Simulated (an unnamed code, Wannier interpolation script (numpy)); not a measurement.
# ZrRu: Hall response under strain

How sensitive is the Hall response of ZrRu to the lattice?

Method: PBE, plane waves, spinors with spin–orbit coupling; Wannier interpolation on the unnamed code's states.

### 1. The starting structure

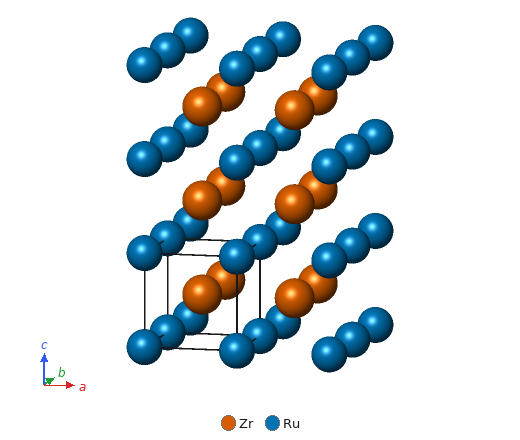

Start, viewed slightly off an axis; zirconium orange, ruthenium blue. 2×2×3 cells are drawn. Some periodic images of atoms are drawn too.

The cell is taken from the Crystallography Open Database. 

### 2. SCF on spinors, the unnamed code

A spin Hall current needs spin–orbit coupling here, so the states are spinors from the start. The run fixes the density and the energy scale for the windows of the Wannier step. A path through the zone is solved too, as a test for the model.

input.yaml reads:

```yaml
crystal:
  lattice:
    - [3.253, 0.0, 0.0]
    - [0.0, 3.253, 0.0]
    - [0.0, 0.0, 3.253]
  atoms:
    - { symbol: Zr, position: [0.5, 0.5, 0.5] }
    - { symbol: Ru, position: [0.0, 0.0, 0.0] }
kpoints:
  mp_grid: { grid: [7, 7, 7] }
  band_path:
    path:
      - [0.0, 0.0, 0.0]
      - [0.0, 0.5, 0.0]
      - [0.5, 0.5, 0.0]
      - [0.0, 0.0, 0.0]
      - [0.5, 0.5, 0.5]
      - [0.0, 0.5, 0.0]
    npoints: 15
scf:
  occupations: { method: fermi_dirac, width: 0.05 }
  n_extra_bands: 26
  max_iter: 120
hamiltonian:
  xc: pbe
magnetization:
  noncollinear: true
  spin_orbit: true
output:
  write_bands: true
  eigenvalues: true
checkpoint:
  write: ck
```

Command:

```console
$ dft run input.yaml --threads 2 --pin off --max-ram 5120MiB --backend cpu --events-out ev --progress --plain --runs-dir out
```

Numbers of over 12 decimals in the logs are rounded to 6 here.

The program printed:

```text
scf.n_extra_bands = 26 over 28 filled bands (N_el = 28.0): the run solves 54 bands
Engine: dft, aarch64-unknown-linux-gnu
Pseudopotentials: kind: paw_fr
Pseudopotential: Zr, paw_fr, valence charge 12, recommended cutoff 420 eV (normal), Zr.paw#standard-fr
Pseudopotential: Ru, paw_fr, valence charge 16, recommended cutoff 420 eV (normal), Ru.paw#standard-fr
Functional definition: PBE
[...]
k-point 0: bands = [... 24 lower, 17.2377, 17.2377, 17.4232, 17.4232, 20.7076, 20.7076, 20.7076, 20.7076, ... 22 higher]
  k-point 1: bands = [... 24 lower, 17.2715, 17.2715, 17.4673, 17.4673, 20.2496, 20.2496, 20.8662, 20.8662, ... 22 higher]
  k-point 2: bands = [... 24 lower, 17.2689, 17.2689, 17.7154, 17.7154, 19.1554, 19.1554, 20.9573, 20.9573, ... 22 higher]
  k-point 19: bands = [... 24 lower, 17.0311, 17.0311, 17.1095, 17.1095, 19.2499, 19.2499, 19.2837, 19.2837, ... 22 higher]
[key lines of the parts left out:]
SCF converged after 9 iterations
Magnetization: |M| = 0.0000 μB,  M = (+0.0000, +0.0000, +0.0000) μB
Free energy (F): -10066.254885 eV
Fermi energy:    18.859368 eV
```

The job ended after 14 s (2 threads of Arm Neoverse V1, shared host; peak memory 0.57 GiB; 27 s of CPU time).

Read from the output:

```
Fermi energy : 18.86 eV
```

The run, held to time reversal, converged; its Fermi energy lies at 18.86 eV on this program's zero.

### 3. Wannier functions

Hall sums need up to millions of k-points, far too many to solve directly. Wannier functions carry the Hamiltonian from a coarse mesh to any point. States in the frozen window are kept exactly on the mesh, and the wide outer window gives the s and p orbitals states to project on.

Trial orbitals: Zr 5s, Zr 5p, Zr 4d, Ru 5s, Ru 5p and Ru 4d (36 spinor functions). The windows are counted from the Fermi energy of the run before: outer to 37.3 eV above it, frozen to 3.0 eV.

input.yaml, the sections that differ from step 2:

```yaml
kpoints:
  mp_grid: { grid: [7, 7, 7] }
checkpoint:
  read: ck
output:
  wannier:
    kmesh: [4, 4, 4]
    projections:
      - { species: Zr, l: s, shell: 5 }
      - { species: Zr, l: p, shell: 5 }
      - { species: Zr, l: d, shell: 4 }
      - { species: Ru, l: s, shell: 5 }
      - { species: Ru, l: p, shell: 5 }
      - { species: Ru, l: d, shell: 4 }
    seedname: w
    disentanglement: { window: [12.03, 56.18], frozen_window: [12.03, 21.86] }
# crystal, scf, hamiltonian, magnetization: as in step 2
```

The program printed:

```text
Zr: the file doesn't list 5p, so it is added from the neutral free atom; the dataset's partial waves leave at most 3.6e-4 of an orbital's norm unspanned inside its sphere
Ru: the file doesn't list 5p, so it is added from the neutral free atom; the dataset's partial waves leave at most 2.3e-2 of an orbital's norm unspanned inside its sphere
[...]
Crystal: 2 atoms, lattice volume = 34.423 Å³
[...]
k-point 0: bands = [... 24 lower, 17.2378, 17.2378, 17.4232, 17.4232, 20.7076, 20.7076, 20.7076, 20.7076, ... 22 higher]
  k-point 1: bands = [... 24 lower, 17.2715, 17.2715, 17.4673, 17.4673, 20.2496, 20.2496, 20.8662, 20.8662, ... 22 higher]
  k-point 2: bands = [... 24 lower, 17.2689, 17.2689, 17.7154, 17.7154, 19.1554, 19.1554, 20.9573, 20.9573, ... 22 higher]
  k-point 19: bands = [... 24 lower, 17.0311, 17.0311, 17.1095, 17.1095, 19.2499, 19.2499, 19.2837, 19.2837, ... 22 higher]
[key lines of the parts left out:]
SCF converged after 3 iterations
Magnetization: |M| = 0.0000 μB,  M = (+0.0000, +0.0000, +0.0000) μB
Free energy (F): -10066.254885 eV
Fermi energy:    18.859372 eV
```

It took 29 s on 2 threads; peak memory 0.81 GiB; 55 s of CPU time.

The run warns that some states missed the solver's threshold; the test on the path below shows whether that reached the model.

The run wrote the overlaps, projections and energies for the next step.

### 4. Berry-phase sums

The spin Berry curvature peaks sharply where spin–orbit coupling splits states near the Fermi energy, so the sum is repeated on finer meshes, and a temperature smooths the occupation step.

A script picks the subspace from the projections, lowers the spread by a short descent, and takes spin and orbital operators from the orthonormalised projections. Pairs of states closer than 0.02 eV are damped in the spin and orbital sums (the key broadening serves the optics alone). Meshes are rounded to multiples of the Wannier mesh, and the results are averaged over the point group, which imposes its zeros and equalities. The tops of the windows are set anew from the energies on the Wannier mesh. 

berry.in reads:

```
seed = w
model = projections
fermi_energy = 18.85937
temperature = 300
threads = 2
electrons = 12
meshes = 20 20 20  44 44 44  64 64 64
reduce_mesh = true
outer_window = 12.03 55.77
frozen_window = 12.03 21.86
subspace_iterations = 15
spread_steps = 150
start = atomic
broadening = 0.1
bands_file = bands.tsv
path = 0 0 0  0 0.5 0  0.5 0.5 0  0 0 0  0.5 0.5 0.5  0 0.5 0
check_window = 1.5
```

Command:

```console
$ python berry.py berry.in
```

The program printed:

```text
Wannier interpolation of Berry-phase quantities

 bands 88, functions 36, k-points 64 (4 4 4), neighbours 6
 states in the outer window: 62 to 70; frozen: 16 to 20
 subspace: Omega_I = 34.3569 A^2 after 15 iterations; least singular value of the projections 4.00e-02; spread descent 42 steps; share on the trial orbitals 0.9846
 total spread 54.9351 A^2
   n      centre (A)                     spread (A^2)
   1    1.6265    1.6265    1.6265     1.8565
   2    1.6265    1.6265    1.6265     1.8565
   3    1.6265    1.6265    1.6265     2.3825
   4    1.6265    1.6265    1.6265     2.3825
   5    1.6265    1.6265    1.6265     2.3832
   6    1.6265    1.6265    1.6265     2.3832
[...]
sums are averaged over 96 operations of the point group (48 with time reversal)
 Fermi level of the model for 12 electrons at 300 K: 18.9233 eV (+64 meV from the typed one)

 bands on the path within 1.5 eV of the Fermi level: miss against the run's own, r.m.s. 30.7 meV, largest 150 meV (728 levels)
 model ready after 10 s

 anomalous Hall conductivity at the Fermi level (S/cm)
   mesh            T = 0: yz          zx          xy    |  T: yz          zx          xy       seconds   points summed
   20   20   20          0.0         0.0         0.0  |         0.0         0.0         0.0      12.0      8000
   44   44   44          0.0         0.0         0.0  |         0.0         0.0         0.0       5.4      3584
   64   64   64          0.0         0.0         0.0  |         0.0         0.0         0.0      15.7     10560
 mesh 20 20 20: spin Hall z:xy x:yz y:zx     111.6     111.6     111.6; orbital    3429.6    3429.6    3429.6; Nernst   0.000   0.000   0.000
 mesh 44 44 44: spin Hall z:xy x:yz y:zx      87.4      87.4      87.4; orbital    3405.5    3405.5    3405.5; Nernst   0.000   0.000   0.000
 mesh 64 64 64: spin Hall z:xy x:yz y:zx     109.6     109.6     109.6; orbital    3368.9    3368.9    3368.9; Nernst   0.000   0.000   0.000
 largest part removed by the averaging on the shifted mesh 20 20 20 (noise of model and mesh): ahc 0, shc 7, ohc 115

 at the Fermi level, T = 300 K: states below 12.000, density of states 0.494 /eV a cell
[...]
plasma energies xx yy zz (eV):    4.745    4.745    4.745
[...]
spin Hall conductivity ((hbar/e) S/cm); rows current, columns field
   x         0.0        0.0        0.0
             0.0        0.0      109.6
             0.0     -109.6        0.0
   y         0.0        0.0     -109.6
             0.0        0.0        0.0
           109.6        0.0        0.0
   z         0.0      109.6        0.0
          -109.6        0.0        0.0
             0.0        0.0        0.0
 orbital (atom-centred) Hall conductivity ((hbar/e) S/cm); rows current, columns field
   x         0.0        0.0        0.0
             0.0        0.0     3368.9
             0.0    -3368.9        0.0
   y         0.0        0.0    -3368.9
             0.0        0.0        0.0
          3368.9        0.0        0.0
   z         0.0     3368.9        0.0
         -3368.9        0.0        0.0
             0.0        0.0        0.0
[...]
done after 43 s
```

Elapsed: 43 s, on 2 threads; peak memory 0.33 GiB.

Counting electrons on the dense mesh moves the Fermi energy by +64 meV from the typed one; the mesh and smearing of the self-consistent run and the miss of the model all enter. All sums of the script use the moved value.

The model follows the run's bands within 1.5 eV of the Fermi energy to 31 meV r.m.s. and 150 meV at worst, inside the 50 and 400 meV that were set as limits.

On the meshes from coarse to fine the spin Hall component z:xy at 300 K reads 112, 87 and 110 (hbar/e) S/cm. The last step changes it by about 20 %, so the sum is not converged.

T = 300 K, mesh [64, 64, 64]. Table of spin Hall conductivity, z:xy = x:yz = y:zx by shift of the Fermi energy, zero at the neutral filling:

```csv
shift of the Fermi energy (eV),"spin Hall conductivity, z:xy = x:yz = y:zx ((hbar/e) S/cm)"
-1.4,206
-1.2,144
-1.0,103
-0.8,68
-0.6,54.7
-0.4,48.8
-0.2,63.4
0.0,110
0.2,131
0.4,525
0.6,632
0.8,421
1.0,514
1.2,427
1.4,192
```

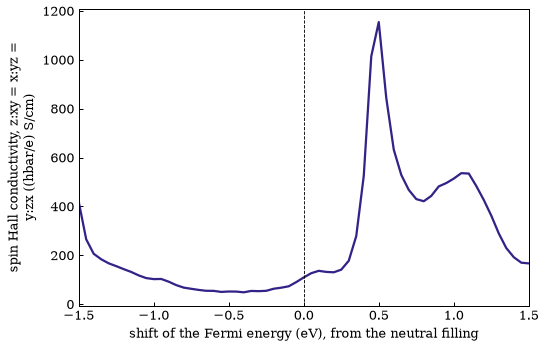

Spin Hall conductivity, z:xy = x:yz = y:zx against shift of the Fermi energy.

### 5. Self-consistent run, the unnamed code

The cell is changed (volume strain -0.030, counted from the unstrained cell), and the chain is run anew.

The cell differs from the one that the last finished run ended in (a 3.253 → 3.220 Å, b 3.253 → 3.220 Å, c 3.253 → 3.220 Å).

input.yaml, the sections that differ from step 3:

```yaml
crystal:
  lattice:
    - [3.22013917, 0.0, 0.0]
    - [0.0, 3.22013917, 0.0]
    - [0.0, 0.0, 3.22013917]
  atoms:
    - { symbol: Zr, position: [0.5, 0.5, 0.5] }
    - { symbol: Ru, position: [0.0, 0.0, 0.0] }
kpoints:
  mp_grid: { grid: [7, 7, 7] }
  band_path:
    path:
      - [0.0, 0.0, 0.0]
      - [0.0, 0.5, 0.0]
      - [0.5, 0.5, 0.0]
      - [0.0, 0.0, 0.0]
      - [0.5, 0.5, 0.5]
      - [0.0, 0.5, 0.0]
    npoints: 15
output:
  write_bands: true
  eigenvalues: true
checkpoint:
  write: ck
# scf, hamiltonian, magnetization: as in step 3
```

Command:

```console
$ dft run input.yaml --threads 2 --pin off --max-ram 5120MiB --backend cpu --events-out ev --progress --plain --runs-dir out
```

The program printed:

```text
[...]
Crystal: 2 atoms, lattice volume = 33.391 Å³
Basis set: ecut = 420 eV, 619 PW (Γ)
Bands: 54, of which v1, the nominal top of the filled ones, is band 28 counted from 1 (27 counted from 0)
Symmetry: 48 space group operations + 48 with time reversal
[...]
k-points: 20 of 343
Projection manifold: j_resolved (fully-relativistic pseudo-atomic orbitals)
[...]
k-point 0: bands = [... 24 lower, 17.8523, 17.8523, 18.0381, 18.0381, 21.4439, 21.4439, 21.4439, 21.4439, ... 22 higher]
  k-point 1: bands = [... 24 lower, 17.8871, 17.8871, 18.0852, 18.0852, 20.9580, 20.9580, 21.6141, 21.6141, ... 22 higher]
  k-point 2: bands = [... 24 lower, 17.8863, 17.8863, 18.3453, 18.3453, 19.8056, 19.8056, 21.7106, 21.7106, ... 22 higher]
  k-point 19: bands = [... 24 lower, 17.6501, 17.6501, 17.7530, 17.7530, 19.9548, 19.9548, 19.9903, 19.9903, ... 22 higher]
[key lines of the parts left out:]
SCF converged after 11 iterations
Magnetization: |M| = 0.0000 μB,  M = (+0.0000, +0.0000, +0.0000) μB
Free energy (F): -10066.214363 eV
Fermi energy:    19.538280 eV
```

It took 15 s on 2 threads; peak memory 0.56 GiB; 29 s of CPU time.

Read from the output:

| Quantity | Value |
| --- | --- |
| Fermi energy | 19.54 eV |

The run, held to time reversal, converged; its Fermi energy lies at 19.54 eV on this program's zero.

### 6. Wannier functions

The Wannier step is made anew for this run.

Trial orbitals: Zr 5s, Zr 5p, Zr 4d, Ru 5s, Ru 5p and Ru 4d (36 spinor functions). The windows are counted from the Fermi energy of the run before: outer to 38.1 eV above it, frozen to 3.0 eV.

input.yaml, the sections that differ from step 5:

```yaml
kpoints:
  mp_grid: { grid: [7, 7, 7] }
checkpoint:
  read: ck
output:
  wannier:
    kmesh: [4, 4, 4]
    projections:
      - { species: Zr, l: s, shell: 5 }
      - { species: Zr, l: p, shell: 5 }
      - { species: Zr, l: d, shell: 4 }
      - { species: Ru, l: s, shell: 5 }
      - { species: Ru, l: p, shell: 5 }
      - { species: Ru, l: d, shell: 4 }
    seedname: w
    disentanglement: { window: [12.62, 57.62], frozen_window: [12.62, 22.54] }
# crystal, scf, hamiltonian, magnetization: as in step 5
```

The program printed:

```text
[...]
Crystal: 2 atoms, lattice volume = 33.391 Å³
Basis set: ecut = 420 eV, 619 PW (Γ)
Bands: 54, of which v1, the nominal top of the filled ones, is band 28 counted from 1 (27 counted from 0)
Symmetry: 48 space group operations + 48 with time reversal
[...]
k-points: 20 of 343
Projection manifold: j_resolved (fully-relativistic pseudo-atomic orbitals)
[...]
k-point 0: bands = [... 24 lower, 17.8524, 17.8524, 18.0381, 18.0381, 21.4439, 21.4439, 21.4439, 21.4439, ... 22 higher]
  k-point 1: bands = [... 24 lower, 17.8871, 17.8871, 18.0852, 18.0852, 20.9580, 20.9580, 21.6141, 21.6141, ... 22 higher]
  k-point 2: bands = [... 24 lower, 17.8863, 17.8863, 18.3454, 18.3454, 19.8056, 19.8056, 21.7106, 21.7106, ... 22 higher]
  k-point 19: bands = [... 24 lower, 17.6500, 17.6500, 17.7530, 17.7530, 19.9548, 19.9548, 19.9903, 19.9903, ... 22 higher]
[key lines of the parts left out:]
SCF converged after 3 iterations
Magnetization: |M| = 0.0000 μB,  M = (+0.0000, +0.0000, +0.0000) μB
Free energy (F): -10066.214363 eV
Fermi energy:    19.538279 eV
```

Run time: 29 s. Hardware: 2 threads; peak memory 0.81 GiB.

The run warns that some states missed the solver's threshold; the test on the path below shows whether that reached the model.

The run wrote the overlaps, projections and energies for the next step.

### 7. Berry-phase sums

The script again builds its own model from the overlaps and sums it.

berry.in reads:

```
seed = w
model = projections
fermi_energy = 19.53828
temperature = 300
threads = 2
electrons = 12
meshes = 20 20 20  44 44 44  64 64 64
reduce_mesh = true
outer_window = 12.62 57.43
frozen_window = 12.62 22.54
subspace_iterations = 15
spread_steps = 150
start = atomic
l_leaves_out = 2 5  # p shells of the metals
broadening = 0.1
bands_file = bands.tsv
path = 0 0 0  0 0.5 0  0.5 0.5 0  0 0 0  0.5 0.5 0.5  0 0.5 0
check_window = 1.5
```

Command:

```console
$ python berry.py berry.in
```

The program printed:

```text
Wannier interpolation of Berry-phase quantities

 bands 88, functions 36, k-points 64 (4 4 4), neighbours 6
 states in the outer window: 62 to 70; frozen: 16 to 20
 subspace: Omega_I = 33.9718 A^2 after 15 iterations; least singular value of the projections 3.74e-02; spread descent 42 steps; share on the trial orbitals 0.9843
 total spread 54.2342 A^2
   n      centre (A)                     spread (A^2)
   1    1.6101    1.6101    1.6101     1.8330
   2    1.6101    1.6101    1.6101     1.8330
   3    1.6101    1.6101    1.6101     2.3419
   4    1.6101    1.6101    1.6101     2.3419
   5    1.6101    1.6101    1.6101     2.3426
   6    1.6101    1.6101    1.6101     2.3426
[...]
sums are averaged over 96 operations of the point group (48 with time reversal)
 Fermi level of the model for 12 electrons at 300 K: 19.6055 eV (+67 meV from the typed one)

 bands on the path within 1.5 eV of the Fermi level: miss against the run's own, r.m.s. 33.5 meV, largest 165 meV (688 levels)
 model ready after 10 s

 anomalous Hall conductivity at the Fermi level (S/cm)
   mesh            T = 0: yz          zx          xy    |  T: yz          zx          xy       seconds   points summed
   20   20   20          0.0         0.0         0.0  |         0.0         0.0         0.0      11.7      8000
   44   44   44          0.0         0.0         0.0  |         0.0         0.0         0.0       5.4      3584
   64   64   64          0.0         0.0         0.0  |         0.0         0.0         0.0      15.9     10560
 mesh 20 20 20: spin Hall z:xy x:yz y:zx     106.9     106.9     106.9; orbital    3094.6    3094.6    3094.6; Nernst   0.000   0.000   0.000
 mesh 44 44 44: spin Hall z:xy x:yz y:zx     134.7     134.7     134.7; orbital    3040.2    3040.2    3040.2; Nernst   0.000   0.000   0.000
 mesh 64 64 64: spin Hall z:xy x:yz y:zx     106.0     106.0     106.0; orbital    3056.4    3056.4    3056.4; Nernst   0.000   0.000   0.000
 largest part removed by the averaging on the shifted mesh 20 20 20 (noise of model and mesh): ahc 0, shc 9, ohc 95

 at the Fermi level, T = 300 K: states below 12.000, density of states 0.510 /eV a cell
[...]
plasma energies xx yy zz (eV):    5.053    5.053    5.053
[...]
spin Hall conductivity ((hbar/e) S/cm); rows current, columns field
   x         0.0        0.0        0.0
             0.0        0.0      106.0
             0.0     -106.0        0.0
   y         0.0        0.0     -106.0
             0.0        0.0        0.0
           106.0        0.0        0.0
   z         0.0      106.0        0.0
          -106.0        0.0        0.0
             0.0        0.0        0.0
 orbital (atom-centred) Hall conductivity ((hbar/e) S/cm); rows current, columns field
   x         0.0        0.0        0.0
             0.0        0.0     3056.4
             0.0    -3056.4        0.0
   y         0.0        0.0    -3056.4
             0.0        0.0        0.0
          3056.4        0.0        0.0
   z         0.0     3056.4        0.0
         -3056.4        0.0        0.0
             0.0        0.0        0.0
[...]
done after 43 s
```

Elapsed: 43 s, on 2 threads; peak memory 0.33 GiB; 78 s of CPU time.

Counting electrons on the dense mesh moves the Fermi energy by +67 meV from the typed one; the mesh and smearing of the self-consistent run and the miss of the model all enter. All sums of the script use the moved value.

The model follows the run's bands within 1.5 eV of the Fermi energy to 34 meV r.m.s. and 165 meV at worst, inside the 50 and 400 meV that were set as limits.

On the meshes from coarse to fine the spin Hall component z:xy at 300 K reads 107, 135 and 106 (hbar/e) S/cm. The last step changes it by about 27 %, so the sum is not converged.

(Part 1 of 2 ends here.)

[Logs and program files are shortened in this print: banners, set-up blocks, solver, clock and traceback lines can be left out without a mark of their own.]

[Logs are printed without paths, hosts, clocks, repeated set-up lines and the standing remarks that a program may print on its own settings, such as how far it seeks lower states.]

[Hosts, paths, dates, database ids (printed as entryN), source tags and the programs' standing remarks are cut or masked in the printed files.]

[Where a cell is said to come from a database of computed structures, the database is the Materials Project.]

[Lattice constants of own cells that a recipe calls measured were typed without a cited source.]
